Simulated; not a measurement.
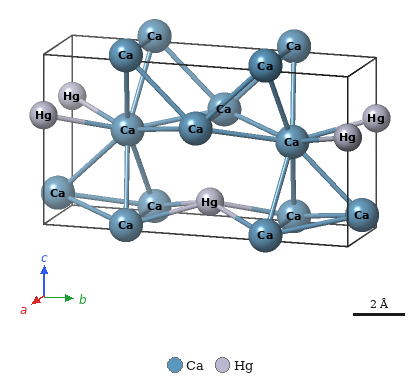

*The structure as given in the input (ball-and-stick view of the cell 2 times as large as that of the calculation, set on its symmetry axes, seen slightly off an axis).*

**Single-point calculation, with input and output: Ca₃Hg**

- system: Ca₃Hg (Imm2, 4 atoms in the cell)
- method: DFT PBEsol, scalar-relativistic, plane waves, PAW, no spin polarisation

The structure was made by swapping elements on the sites of another compound; it need not be a known phase. It belongs to a series of runs on one base structure; here: Mg replaced by Hg, lengths x 0.992, a random strain and shift of atoms within the space group. Figures and captions count atoms from 1; the log counts them from 0 in places.

Input:
```yaml
crystal:
  lattice:
    - [-1.8120593029, 6.3677235923, 3.4606785217]
    - [1.8120593029, -6.3677235923, 3.4606785217]
    - [1.8120593029, 6.3677235923, -3.4606785217]
  atoms:
    - { symbol: Ca, position: [0.1294914373, 0.6294914373, 0.5] }
    - { symbol: Ca, position: [0.7598650089, 0.0305371469, 0.729327862] }
    - { symbol: Ca, position: [0.301209285, 0.0305371469, 0.270672138] }
    - { symbol: Hg, position: [0.6427672688, 0.6427672688, 0.0] }
basis:
  ecutwfc: 420
kpoints:
  mp_grid: { grid: [6, 6, 6] }
hamiltonian:
  xc: pbesol
scf:
  occupations: { method: gaussian, width: 0.1 }
output:
  forces: true
  stress: true
  eigenvalues: true
```

Launched with:
```bash
dft run input.yaml --threads 1 --pin off --max-ram 1331MiB --backend cpu --events-out ev --progress --plain --runs-dir out
```

The program's output:
```
basis.fft_grid_basis auto: the FFT boxes are laid along the combinations [[1, 1, 0], [0, 1, 1], [0, 0, 1]] of the cell's own vectors, 6.921, 3.624 and 7.470 Å long. The dense box has 48×25×50 points. Along the cell's own vectors, as sized, it would have 50×50×50, 2.08 times as many. Of the 4 symmetry operations that the crystal satisfies within crystal.symmetry.tolerance (time reversal apart; of a slab, those that keep its plane) the dense box along the cell's own vectors carries 4, and the one as laid loses 3 of those. basis.fft_grid_basis: typed keeps the cell's own vectors: state it where this run's energies or levels are differenced outside the engine with another run's, or held beside a run that keeps those vectors.
Engine: dft, x86_64-unknown-linux-gnu
Pseudopotentials: kind: paw
Pseudopotential: Ca, paw, valence charge 10, recommended cutoff 420 eV (normal), Ca.paw
Pseudopotential: Hg, paw, valence charge 20, recommended cutoff 420 eV (normal), Hg.paw
Functional definition: PBEsol
  exchange = pbesol_x
  correlation = pbesol_c
Crystal: 4 atoms, lattice volume = 159.727 Å³
Basis set: ecut = 420 eV, 3113 PW (Γ), FFT grids on a1+a2, a2+a3, a3, exchange–correlation on 96×50×100 points (8 copies of the dense FFT grid, shifted against one another)
Bands: 30, of which v1, the nominal top of the filled ones, is band 25 counted from 1 (24 counted from 0)
Symmetry: 4 space group operations
Space group: Imm2 (ITA 44), of the structure as read, at distance tolerance 5.4e-5 Å
k-points: 46 of 216 (time reversal used)
Non-local potential: Ca, projectors of the file, l = 0: 3, l = 1: 2, l = 2: 2
Non-local potential: Hg, projectors of the file, l = 0: 3, l = 1: 2, l = 2: 2, l = 3: 1
PAW form: soft (Blöchl's): semilocal exchange-correlation on the pseudo side does not see the compensation charge
PAW frozen core: Ca, regenerated for the run's functional, and the local potential with it (the file was generated under x = pbe(κ = 0.804, μ = 0.2195149727645171), c = pbe(β = 0.06672455060314922))
PAW frozen core: Hg, regenerated for the run's functional, and the local potential with it (the file was generated under x = pbe(κ = 0.804, μ = 0.2195149727645171), c = pbe(β = 0.06672455060314922))
PAW one-centre angular grid: Ca, 110 points (default); XC on 64 Gauss nodes
PAW one-centre angular grid: Hg, 590 points (default); XC on 64 Gauss nodes
Initial density: superposition of atomic densities (neutral atoms: chi_scale 0, normalization atom), corrected by the library's trained network
Initial wavefunctions: pseudopotential atomic-orbital guess
Functional: x = pbesol(κ = 0.804, μ = 0.12345679012345678), c = pbesol(β = 0.046)
SCF iter   1: F=—  HF=-19049.443114 eV  |F-HF|=—  |Δ(HF+E_count)|=         —  Δρ=2.49e-3  dr2=1.93e-2  ethr=1.77e-3  ⟨swp⟩=8.8  Hψ=6521  notcnv=0
preconditioner: auto → Kerker (q_TF=auto, 2.248 Å⁻¹)  [metal: Δε(μ)=0.018 eV  Ē_g=5.604 eV  σ=0.100 eV  W_gap=0.10  n_scr=34 (ndim 8)  ℏωp=12.5 eV  f_vac=0.000  D(μ)=4.55/eV (n_scr^D=34)]
SCF iter   2: F=—  HF=-19049.441399 eV  |F-HF|=—  |Δ(HF+E_count)|=   1.72e-3  Δρ=1.30e-3  dr2=6.43e-3  ethr=3.87e-5  ⟨swp⟩=2.1  Hψ=2022  notcnv=0  defer=2
SCF iter   3: F=—  HF=-19049.440219 eV  |F-HF|=—  |Δ(HF+E_count)|=   1.18e-3  Δρ=3.54e-4  dr2=6.62e-4  ethr=1.29e-5  ⟨swp⟩=2.6  Hψ=2024  notcnv=0  defer=2
SCF iter   4: F=—  HF=-19049.440124 eV  |F-HF|=—  |Δ(HF+E_count)|=   9.46e-5  Δρ=8.51e-5  dr2=1.78e-5  ethr=1.32e-6  ⟨swp⟩=2.0  Hψ=1544  notcnv=0  defer=2
SCF iter   5: F=—  HF=-19049.440119 eV  |F-HF|=—  |Δ(HF+E_count)|=   4.98e-6  Δρ=2.91e-5  dr2=3.35e-6  ethr=3.56e-8  ⟨swp⟩=2.2  Hψ=2244  notcnv=0  defer=2
SCF iter   6: F=—  HF=-19049.440119 eV  |F-HF|=—  |Δ(HF+E_count)|=   2.28e-7  Δρ=9.32e-6  dr2=3.61e-7  ethr=6.70e-9  ⟨swp⟩=2.1  Hψ=1959  notcnv=0  defer=2
SCF iter   7: F=-19049.440119 eV  HF=-19049.440119 eV  |F-HF|=1.50e-8  |Δ(HF+E_count)|=   5.01e-8  Δρ=3.79e-6  dr2=3.68e-8  ethr=2.00e-10  ⟨swp⟩=7.8  Hψ=6368  notcnv=0
SCF 1 converged in 7 iterations: F = -19049.440119 eV  dr2 = 3.68e-8
  greatest PAW one-centre occupation: 1.000 electrons in one spin orbital (limit 2), on the Hg atom at site 3 (counted from 0), in its partial waves of l = 0
SCF converged after 7 iterations
Free energy (F): -19049.440119 eV
Harris-Foulkes:  -19049.440119 eV  (|F-HF|=1.50e-8)
Internal energy: -19049.417185 eV  (E = F + TS)
E sigma→0 (E₀):  -19049.428652 eV
Entropy (-TS):   -0.022934 eV (-5.733 meV/atom)
Fermi energy:    5.901311 eV
--- Per-component energies (eV) ---
  E_band       = -1066.697762
  E_kinetic    = 1426.917142
  E_local      = -6416.052332  (includes V_loc(G=0)·N_el)
  E_nonlocal   = 269.304627
  E_hartree    = 2528.070468
  E_xc         = -620.269977
  E_vxc        = -764.347477  (∫ρ·V_xc dr)
  E_paw        = -12310.688854  (= ΣΔE_a)
  E_vpaw       = -638.655626  (= ΣTr[D̂ρ^β])
  E_aug_tail   = 0.000872  (compensation charges beyond the density's cutoff)
  E_ewald      = -3927.384167
  E_core_change = 0.685034  (= ΣΔE_core)
  E_smearing   = -0.022934  (= −TS)
  E_closure    = 0.000000  (closes the sum)
  Σ components = -19049.440119   (vs F -19049.440119, Δ=0.00e0)
--- Forces (eV/Å), atoms counted from 1 ---
  atom   1  Ca     0.00000000     0.00000000    -0.06925099
  atom   2  Ca     0.00000000    -0.40587169     0.01110778
  atom   3  Ca     0.00000000     0.40587169     0.01110778
  atom   4  Hg     0.00000000     0.00000000     0.04684934
  max |Σ_I F_I| component: 1.86e-4 eV/Å
--- Stress (GPa, compression-positive) ---
       -0.562015       0.000000       0.000000
        0.000000      -3.863489       0.000000
        0.000000       0.000000      -4.229887
  P = ⅓ Tr σ = -2.8851 GPa (-28.851 kbar)
--- Band table (eV; the first three rows and the last of 46) ---
  k-point 0: bands = ["-109.1163", "-57.5000", "-57.4975", "-57.4625", "-36.2538", "-36.0625", "-36.0544", "-17.3068", "-17.2986", "-17.2517", "-17.1673", "-17.1120", "-17.1084", "-17.0654", "-17.0649", "-17.0473", "-1.1816", "-0.9155", "-0.8657", "-0.7799", "-0.7055", "0.2834", "3.6564", "5.1079", "5.2409", "5.5312", "5.5488", "5.9067", "7.5918", "7.6261"]
  k-point 1: bands = ["-109.1163", "-57.4999", "-57.4983", "-57.4624", "-36.2507", "-36.0589", "-36.0519", "-17.3028", "-17.2922", "-17.2904", "-17.1569", "-17.1094", "-17.1081", "-17.1000", "-17.0877", "-17.0672", "-1.0270", "-0.8978", "-0.8578", "-0.8503", "-0.7774", "0.5992", "3.8845", "5.3207", "5.4609", "5.6567", "6.0404", "6.1401", "7.4586", "7.6989"]
  k-point 2: bands = ["-109.1163", "-57.4999", "-57.4998", "-57.4623", "-36.2446", "-36.0513", "-36.0472", "-17.3670", "-17.2945", "-17.2807", "-17.1761", "-17.1684", "-17.1318", "-17.1029", "-17.0995", "-17.0759", "-0.9980", "-0.9138", "-0.8863", "-0.8278", "-0.7394", "1.5866", "4.5380", "5.6653", "5.7660", "6.2430", "6.3246", "6.5680", "6.9429", "7.3394"]
  k-point 45: bands = ["-109.1163", "-57.5000", "-57.4975", "-57.4625", "-36.2537", "-36.0626", "-36.0544", "-17.3063", "-17.2899", "-17.2519", "-17.1671", "-17.1207", "-17.1093", "-17.0652", "-17.0650", "-17.0474", "-1.1824", "-0.9127", "-0.8604", "-0.7809", "-0.7056", "0.5782", "2.7187", "4.2986", "4.8820", "6.2752", "6.3482", "7.1981", "7.3917", "7.7251"]
```

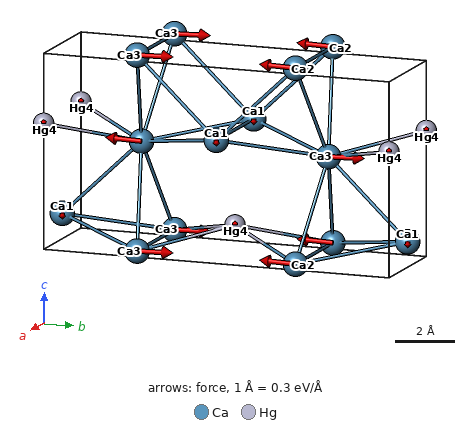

*Forces on the atoms as red arrows (ball-and-stick view of the cell 2 times as large as that of the calculation, set on its symmetry axes, seen slightly off an axis; atoms are numbered from 1 in the order of the input).*

The largest act on Ca2, Ca3 (0.41 eV/Å). The geometry is not a stationary point of this energy.

Summary:

- outcome: converged
- space group (tolerance 0.01 Å): Imm2 (44)
- electrons treated: 50
- free energy: −19049.4401 eV
- Fermi energy: 5.901 eV
- gap on the k-point mesh: none (metallic)
- pressure: −2.89 GPa
- largest force (length of the vector): 0.406 eV/Å
- hardware: 1 thread of an x86-64 CPU, shared host
- wall time: 14 s
- peak memory: 0.52 GiB

Notes:

Spin–orbit coupling is left out, which matters for Hg.
